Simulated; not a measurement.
# AlBH (quartet): one geometry, many settings at distance B1–Al2 = 1.941 Å

What do other methods and options give for AlBH (quartet) at this geometry, and how long do they take?

The runs use an electronic-structure code, Gaussian basis; the settings change from run to run.

26 further runs of the same task are left out: 22 that didn't finish, 4 set aside as unsound or not needed.

## 1. The geometry

The geometry derives from a PBE0/def2-TZVP stationary point (not a proven minimum). One bond is set to the value named and the two fragments are kept rigid.

3 atoms, charge 0, spin multiplicity 4.

Atoms are counted from 1 here; the program's logs count them from 0.

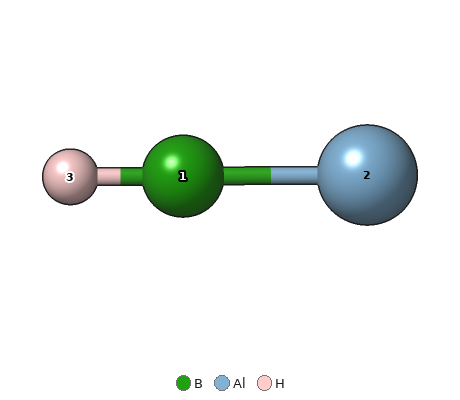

The geometry (boron green, aluminium light blue, hydrogen pink); atoms are numbered from 1 in the order of the file.

Geometry (Å):

```
B     0.00000    0.00000    0.25190
Al    0.00000    0.00000   -1.68890
H     0.00000    0.00000    1.43700
```

## 2. HF/6-31G

The input, in.yaml:

```yaml
crystal:
  periodic: [false, false, false]
  atoms:
    - {symbol: B, position_ang: [0.000000, 0.000000, 0.251900]}
    - {symbol: Al, position_ang: [0.000000, 0.000000, -1.688900]}
    - {symbol: H, position_ang: [0.000000, 0.000000, 1.437000]}
basis:
  gaussian: {orbitals: 6-31G}
magnetization: {spin_polarized: false, initial_magnetization: 3}
hamiltonian: {xc: hf, pseudopotentials: {relativity: none}}
output: {forces: true, orbitals: {seedname: orbitals}}
```

The run is started by

```
dft run in.yaml --threads 1 --pin off --events-out ev --progress --plain --max-ram 2393MiB
```

Output:

```text
Functional definition: HF
  name "HF"
  cite "Fock, Z. Phys. 61, 126 (1930) doi:10.1007/BF01340294"
  parent pbe
  exchange = exact_x
  correlation = 0
296 factors; integrals over basis functions are off by at most 2.5e-4 eV
mean field evaluation 1: about -7265.2903 eV, gradient 7.7e0 eV
mean field evaluation 2: about -7265.2929 eV, gradient 7.7e0 eV
mean field evaluation 4: about -7266.1549 eV, gradient 1.7e0 eV
mean field evaluation 8: about -7266.2385 eV, gradient 3.2e-1 eV
mean field evaluation 16: about -7260.9154 eV, gradient 7.9e0 eV
mean field -7266.24106555 eV, -267.0294339237 hartree, gradient 2.6e-5 eV, S^2 3.750000; 0 other end points of the search recorded, 0 dependent functions left out
the calculation of the forces begins
reference -7266.24106555 eV, -267.0294339237 hartree; 11, 8 occupied and 13, 16 virtual orbitals, 296 factors
Total energy: -7266.24106555 eV, -267.0294339237 hartree
Atom 0 at     0.000000     0.000000     0.251900 Å, force    -0.000000    -0.000000     0.322797 eV/Å
Atom 1 at     0.000000     0.000000    -1.688900 Å, force     0.000000     0.000000    -0.053034 eV/Å
Atom 2 at     0.000000     0.000000     1.437000 Å, force     0.000000     0.000000    -0.269763 eV/Å
Dipole moment:     0.000000     0.000000    -0.259879 e Å
```

It took 0.24 s on 1 thread of Arm Neoverse V1, shared host.

## 3. NEVPT4(SD)(3,4)/STO-3G

The input, in.yaml:

```yaml
crystal:
  periodic: [false, false, false]
  atoms:
    - {symbol: B, position_ang: [0.000000, 0.000000, 0.251900]}
    - {symbol: Al, position_ang: [0.000000, 0.000000, -1.688900]}
    - {symbol: H, position_ang: [0.000000, 0.000000, 1.437000]}
basis:
  gaussian: {orbitals: STO-3G}
magnetization: {spin_polarized: false, initial_magnetization: 3}
correlation: {method: fic_nevpt4_sd, electrons: outside_noble_gas, active_space: {window: {electrons: 3, orbitals: 4}, states: [{multiplicity: 4, weights: [0.5, 1]}]}}
accuracy: high
```

Same command.

Output:

```text
Functional definition: HF
  name "HF"
  cite "Fock, Z. Phys. 61, 126 (1930) doi:10.1007/BF01340294"
  parent pbe
  exchange = exact_x
  correlation = 0
242 factors; integrals over basis functions are off by at most 5.6e-9 eV
mean field evaluation 1: about -7175.2887 eV, gradient 1.3e1 eV
mean field evaluation 2: about -7175.2983 eV, gradient 1.3e1 eV
mean field evaluation 4: about -7176.6628 eV, gradient 2.4e0 eV
mean field evaluation 8: about -7176.7128 eV, gradient 9.9e-4 eV
mean field evaluation 16: about -7176.7123 eV, gradient 1.4e-8 eV
mean field -7176.71227822 eV, -263.7393116743 hartree, gradient 1.4e-8 eV, S^2 3.750000; 0 other end points of the search recorded, 0 dependent functions left out
reference -7176.71227822 eV, -263.7393116743 hartree; 11, 8 occupied and 4, 7 virtual orbitals, 242 factors
state -7176.38779296 eV, -263.7273870610 hartree
state -7173.91404854 eV, -263.6364786303 hartree
state -7176.38779296 eV, -263.7273870610 hartree; corrected -7178.96942930 eV, -263.8222604464 hartree
state -7173.91404854 eV, -263.6364786303 hartree; corrected -7175.14557964 eV, -263.6817365633 hartree
Total energy: -7176.42019619 eV, -263.7285778577 hartree
```

Wall time 0.42 s (1 thread of Arm Neoverse V1, shared host).

From the report: 2 determinants; active occupations (of the averaged states) 1.00, 1.00, 0.67, 0.33.

## 4. CISDT/6-31G

The input, in.yaml:

```yaml
crystal:
  periodic: [false, false, false]
  atoms:
    - {symbol: B, position_ang: [0.000000, 0.000000, 0.251900]}
    - {symbol: Al, position_ang: [0.000000, 0.000000, -1.688900]}
    - {symbol: H, position_ang: [0.000000, 0.000000, 1.437000]}
basis:
  gaussian: {orbitals: 6-31G}
magnetization: {spin_polarized: false, initial_magnetization: 3}
correlation: {active_space: {ras: {orbitals: [2, 3, 13], electrons: 7, max_holes: 3, max_particles: 3}, fixed_orbitals: true}}
accuracy: high
```

Launched as before.

Output:

```text
Functional definition: HF
  name "HF"
  cite "Fock, Z. Phys. 61, 126 (1930) doi:10.1007/BF01340294"
  parent pbe
  exchange = exact_x
  correlation = 0
519 factors; integrals over basis functions are off by at most 2.9e-9 eV
mean field evaluation 1: about -7265.2897 eV, gradient 7.7e0 eV
mean field evaluation 2: about -7265.2927 eV, gradient 7.7e0 eV
mean field evaluation 4: about -7266.1548 eV, gradient 1.7e0 eV
mean field evaluation 8: about -7266.2386 eV, gradient 3.2e-1 eV
mean field evaluation 16: about -7266.2411 eV, gradient 1.6e-8 eV
mean field -7266.24113048 eV, -267.0294363100 hartree, gradient 1.6e-8 eV, S^2 3.750000; 2 other end points of the search recorded, 0 dependent functions left out
reference -7266.24113048 eV, -267.0294363100 hartree; 11, 8 occupied and 13, 16 virtual orbitals, 519 factors
state -7268.60885677 eV, -267.1164486462 hartree
Total energy: -7268.60885677 eV, -267.1164486462 hartree
```

Run time: 2.1 s. Hardware: 1 thread of Arm Neoverse V1, shared host.

From the report: 23,613 determinants.

## 5. NEVPT2(3,5)/def2-SVP

The input, in.yaml:

```yaml
crystal:
  periodic: [false, false, false]
  atoms:
    - {symbol: B, position_ang: [0.000000, 0.000000, 0.251900]}
    - {symbol: Al, position_ang: [0.000000, 0.000000, -1.688900]}
    - {symbol: H, position_ang: [0.000000, 0.000000, 1.437000]}
basis:
  gaussian: {orbitals: def2-SVP}
magnetization: {spin_polarized: false, initial_magnetization: 3}
correlation: {method: sc_nevpt2, electrons: all, active_space: {window: {electrons: 3, orbitals: 5}}}
accuracy: high
output: {forces: true}
```

The command is unchanged.

Output, shortened:

```text
Functional definition: HF
  name "HF"
  cite "Fock, Z. Phys. 61, 126 (1930) doi:10.1007/BF01340294"
  parent pbe
[...]
661 factors; integrals over basis functions are off by at most 3.8e-9 eV
[...]
mean field -7264.33976277 eV, -266.9595623356 hartree, gradient 2.7e-8 eV, S^2 3.750000; 4 other end points of the search recorded, 0 dependent functions left out
reference -7264.33976277 eV, -266.9595623356 hartree; 11, 8 occupied and 26, 29 virtual orbitals, 661 factors
state -7264.63069711 eV, -266.9702539754 hartree
state -7264.63069711 eV, -266.9702539754 hartree; corrected -7267.50098257 eV, -267.0757350205 hartree
[...]
Total energy: -7267.50098257 eV, -267.0757350205 hartree
Atom 0 at     0.000000     0.000000     0.251900 Å, force    -0.000000     0.000000    -0.227552 eV/Å
Atom 1 at     0.000000     0.000000    -1.688900 Å, force     0.000000    -0.000000     0.018127 eV/Å
Atom 2 at     0.000000     0.000000     1.437000 Å, force     0.000000    -0.000000     0.209425 eV/Å
Dipole moment:     0.000000    -0.000000    -0.388468 e Å
```

Run time: 1.7 s. Hardware: 1 thread of Arm Neoverse V1, shared host.

From the report: 4 determinants; active occupations 1.00, 0.97, 0.97, 0.03, 0.03.

## 6. CCSD(T) on UHF/def2-SVPD

The input, in.yaml:

```yaml
crystal:
  periodic: [false, false, false]
  atoms:
    - {symbol: B, position_ang: [0.000000, 0.000000, 0.251900]}
    - {symbol: Al, position_ang: [0.000000, 0.000000, -1.688900]}
    - {symbol: H, position_ang: [0.000000, 0.000000, 1.437000]}
basis:
  gaussian: {orbitals: def2-SVPD}
magnetization: {spin_polarized: true, initial_magnetization: 3}
correlation: {method: ccsd_t, electrons: outside_noble_gas}
scf: {omitted_lower_state_checks: [cluster_reference]}
output: {forces: true}
```

Launched as before.

Output, shortened:

```text
Functional definition: HF
  name "HF"
  cite "Fock, Z. Phys. 61, 126 (1930) doi:10.1007/BF01340294"
  parent pbe
[...]
492 factors; integrals over basis functions are off by at most 8.7e-4 eV
[...]
mean field -7264.45887238 eV, -266.9639395329 hartree, gradient 5.1e-6 eV, S^2 3.760017; 4 other end points of the search recorded, 0 dependent functions left out
6 core orbitals not correlated: weight in the atoms' cores, before any rotation towards them, 1.000 or more for the frozen orbitals, at most 0.000 for the correlated occupied ones
reference -7264.45887238 eV, -266.9639395329 hartree; 5, 2 occupied and 41, 44 virtual orbitals, 492 factors
second order -2.85783509 eV of doubles, -0.00000000 eV of singles
cycle   1  -3.30653933 eV  change   -4.5e-1 eV  update   6.7e-2
[...]
cycle  14  -3.51913968 eV  change    7.2e-7 eV  update   3.3e-7
perturbative correction -0.16615710 eV, -0.0061061609 hartree
[...]
Total energy: -7268.14416916 eV, -267.0993716917 hartree
Atom 0 at     0.000000     0.000000     0.251900 Å, force    -0.000000    -0.000000     0.044227 eV/Å
Atom 1 at     0.000000     0.000000    -1.688900 Å, force     0.000000     0.000000    -0.347403 eV/Å
Atom 2 at     0.000000     0.000000     1.437000 Å, force     0.000000     0.000000     0.303177 eV/Å
Dipole moment:     0.000000     0.000000    -0.363248 e Å
Checks for a lower state left out: cluster_reference
```

Run time: 3.6 s. Hardware: 1 thread of Arm Neoverse V1, shared host.

From the report: ⟨S²⟩ of the determinant 3.760 (pure quartet: 3.75); correlation -3.6853 eV; T1 0.027; largest double amplitude 0.07.

## 7. CCSDT(Q) on ROHF/6-31G

The input, in.yaml:

```yaml
crystal:
  periodic: [false, false, false]
  atoms:
    - {symbol: B, position_ang: [0.000000, 0.000000, 0.251900]}
    - {symbol: Al, position_ang: [0.000000, 0.000000, -1.688900]}
    - {symbol: H, position_ang: [0.000000, 0.000000, 1.437000]}
basis:
  gaussian: {orbitals: 6-31G}
magnetization: {spin_polarized: false, initial_magnetization: 3}
correlation: {method: ccsdt_q, electrons: all}
```

Same command.

Output, shortened:

```text
Functional definition: HF
  name "HF"
  cite "Fock, Z. Phys. 61, 126 (1930) doi:10.1007/BF01340294"
  parent pbe
[...]
490 factors; integrals over basis functions are off by at most 1.6e-7 eV
[...]
mean field -7266.24113045 eV, -267.0294363091 hartree, gradient 1.1e-6 eV, S^2 3.750000; 3 other end points of the search recorded, 0 dependent functions left out
determinant -7266.24113045 eV, -267.0294363091 hartree, with singles and doubles -7268.68485745 eV, -267.1192416199 hartree
determinant -7263.91217931 eV, -266.9438489332 hartree, with singles and doubles -7265.75546009 eV, -267.0115882523 hartree
reference -7266.24113045 eV, -267.0294363091 hartree; 11, 8 occupied and 13, 16 virtual orbitals, 490 factors
second order -1.85142005 eV of doubles, -0.02991437 eV of singles
cycle   1  -2.22025320 eV  change   -3.4e-1 eV  update   6.9e-2
[...]
cycle  14  -2.54115065 eV  change   -4.0e-7 eV  update   9.6e-7
perturbative correction -0.00708694 eV, -0.0002604402 hartree
Total energy: -7268.78936804 eV, -267.1230823132 hartree
```

Wall time 14 s (1 thread of Arm Neoverse V1, shared host); peak memory 0.4 GiB.

From the report: correlation -2.5482 eV; T1 0.022; largest double amplitude 0.11.

## 8. CCSDT(Q)/B on UHF/def2-mTZVP

The input, in.yaml:

```yaml
crystal:
  periodic: [false, false, false]
  atoms:
    - {symbol: B, position_ang: [0.000000, 0.000000, 0.251900]}
    - {symbol: Al, position_ang: [0.000000, 0.000000, -1.688900]}
    - {symbol: H, position_ang: [0.000000, 0.000000, 1.437000]}
basis:
  gaussian: {orbitals: def2-mTZVP}
magnetization: {spin_polarized: true, initial_magnetization: 3}
correlation: {method: ccsdt_q_b, electrons: valence}
scf: {lower_state_search: light}
```

Same command.

Output, shortened:

```text
Functional definition: HF
  name "HF"
  cite "Fock, Z. Phys. 61, 126 (1930) doi:10.1007/BF01340294"
  parent pbe
[...]
686 factors; integrals over basis functions are off by at most 1.9e-7 eV
[...]
mean field -7267.25978572 eV, -267.0668711998 hartree, gradient 3.4e-6 eV, S^2 3.759399; 6 other end points of the search recorded, 0 dependent functions left out
determinant -7267.25978572 eV, -267.0668711998 hartree, with singles and doubles -7270.31184226 eV, -267.1790322089 hartree
determinant -7265.14336421 eV, -266.9890941436 hartree, with singles and doubles -7267.63413697 eV, -267.0806283542 hartree
determinant -7263.83977191 eV, -266.9411880104 hartree, with singles and doubles -7267.24319303 eV, -267.0662614294 hartree
6 core orbitals not correlated: weight in the atoms' cores, before any rotation towards them, 1.000 or more for the frozen orbitals, at most 0.000 for the correlated occupied ones
reference -7267.25978572 eV, -267.0668711998 hartree; 5, 2 occupied and 33, 36 virtual orbitals, 686 factors
second order -2.47939334 eV of doubles, -0.00000000 eV of singles
cycle   1  -2.84681309 eV  change   -3.7e-1 eV  update   7.4e-2
[...]
cycle  15  -3.24091206 eV  change   -2.6e-7 eV  update   7.3e-7
perturbative correction -0.00847491 eV, -0.0003114473 hartree
Total energy: -7270.50917270 eV, -267.1862839687 hartree
```

Run time: 12 s. Hardware: 1 thread of Arm Neoverse V1, shared host.

From the report: ⟨S²⟩ of the determinant 3.759 (pure quartet: 3.75); correlation -3.2494 eV; T1 0.031; largest double amplitude 0.10.

## 9. NEVPT2(7,6)/6-31G*

The input, in.yaml:

```yaml
crystal:
  periodic: [false, false, false]
  atoms:
    - {symbol: B, position_ang: [0.000000, 0.000000, 0.251900]}
    - {symbol: Al, position_ang: [0.000000, 0.000000, -1.688900]}
    - {symbol: H, position_ang: [0.000000, 0.000000, 1.437000]}
basis:
  gaussian: {orbitals: "6-31G*"}
magnetization: {spin_polarized: false, initial_magnetization: 3}
hamiltonian: {pseudopotentials: {relativity: none}}
correlation: {method: sc_nevpt2, electrons: outside_noble_gas, active_space: {window: {electrons: 7, orbitals: 6}, states: [{multiplicity: 4, weights: [1, 0.5, 0.5]}], root: 0}}
```

Launched as before.

Output, shortened:

```text
Functional definition: HF
  name "HF"
  cite "Fock, Z. Phys. 61, 126 (1930) doi:10.1007/BF01340294"
  parent pbe
[...]
590 factors; integrals over basis functions are off by at most 1.6e-7 eV
[...]
mean field -7266.64807803 eV, -267.0443913568 hartree, gradient 1.9e-6 eV, S^2 3.750000; 4 other end points of the search recorded, 0 dependent functions left out
reference -7266.64807803 eV, -267.0443913568 hartree; 11, 8 occupied and 25, 28 virtual orbitals, 590 factors
state -7266.93533253 eV, -267.0549477648 hartree
state -7264.52502816 eV, -266.9663707131 hartree
state -7264.18998581 eV, -266.9540581338 hartree
state -7266.93533253 eV, -267.0549477648 hartree; corrected -7269.12597733 eV, -267.1354524764 hartree
state -7264.52502816 eV, -266.9663707131 hartree; corrected -7266.39255528 eV, -267.0350010687 hartree
state -7264.18998581 eV, -266.9540581338 hartree; corrected -7266.10793832 eV, -267.0245415883 hartree
Total energy: -7269.12597733 eV, -267.1354524764 hartree
```

Wall time 0.9 s (1 thread of Arm Neoverse V1, shared host).

From the report: 28 determinants; active occupations (of the averaged states) 2.00, 1.88, 1.10, 0.83, 0.76, 0.45.

## 10. CCSD(T)/def2-SVPD

The input, in.yaml:

```yaml
crystal:
  periodic: [false, false, false]
  atoms:
    - {symbol: B, position_ang: [0.000000, 0.000000, 0.251900]}
    - {symbol: Al, position_ang: [0.000000, 0.000000, -1.688900]}
    - {symbol: H, position_ang: [0.000000, 0.000000, 1.437000]}
basis:
  gaussian: {orbitals: def2-SVPD}
magnetization: {spin_polarized: false, initial_magnetization: 3}
hamiltonian: {xc: {name: PBE}}
correlation: {method: ccsd_t, electrons: valence, diis_vectors: 4}
```

The command is unchanged.

Output, shortened:

```text
Functional definition: PBE
  name "PBE"
  cite "Perdew, Burke & Ernzerhof, Phys. Rev. Lett. 77, 3865 (1996) doi:10.1103/PhysRevLett.77.3865"
  parent pbe
[...]
492 factors; integrals over basis functions are off by at most 8.7e-4 eV
[...]
mean field -7277.67557327 eV, -267.4496443321 hartree, gradient 2.2e-7 eV, S^2 3.750000; 0 other end points of the search recorded, 0 dependent functions left out
[...]
6 core orbitals not correlated: weight in the atoms' cores, before any rotation towards them, 1.000 or more for the frozen orbitals, at most 0.000 for the correlated occupied ones
reference -7264.01192089 eV, -266.9475143685 hartree; 5, 2 occupied and 41, 44 virtual orbitals, 492 factors
second order -3.15788531 eV of doubles, -0.22015902 eV of singles
cycle   1  -3.70763885 eV  change   -3.3e-1 eV  update   5.6e-2
[...]
cycle  10  -3.85609495 eV  change   -5.2e-6 eV  update   6.2e-6
perturbative correction -0.17933073 eV, -0.0065902826 hartree
Total energy: -7268.04734656 eV, -267.0958135267 hartree
```

It took 2.6 s on 1 thread of Arm Neoverse V1, shared host.

From the report: correlation -4.0354 eV; T1 0.024; largest double amplitude 0.07. The orbitals are Kohn-Sham ones, so correlation energy and T1 don't compare with those on Hartree-Fock orbitals.

## 11. The runs in one table

Where basis and cores are those of an earlier FCI/6-31G run (-7268.6679 eV), and the state is the same kind, the miss against it is given.

```tsv
level	correlated	functions	energy (eV)	from FCI (meV)	time
HF/6-31G		24	-7266.2411		0.24 s
NEVPT4(SD)(3,4)/STO-3G (mean of several states)	outside noble gas	15	-7176.4202		0.42 s
CISDT/6-31G	outside noble gas	24	-7268.6089	59.0	2.1 s
NEVPT2(3,5)/def2-SVP	all	37	-7267.5010		1.7 s
CCSD(T) on UHF/def2-SVPD	outside noble gas	52	-7268.1442		3.6 s
CCSDT(Q) on ROHF/6-31G	all	24	-7268.7894		14 s
CCSDT(Q)/B on UHF/def2-mTZVP	valence	44	-7270.5092		12 s
NEVPT2(7,6)/6-31G* (lowest root of an average)	outside noble gas	36	-7269.1260		0.9 s
CCSD(T)/def2-SVPD (on PBE orbitals)	valence	52	-7268.0473		2.6 s
```

## 12. What came out

```
quantity                         value
    runs                             9
quickest              HF/6-31G, 0.24 s
 slowest  CCSDT(Q) on ROHF/6-31G, 14 s
```

In words: Total energies in different bases, with other cores or another treatment of relativity can't be set against each other. CCSDT(Q) on ROHF/6-31G took 58 times as long as HF/6-31G; the jobs differ in more than the method.
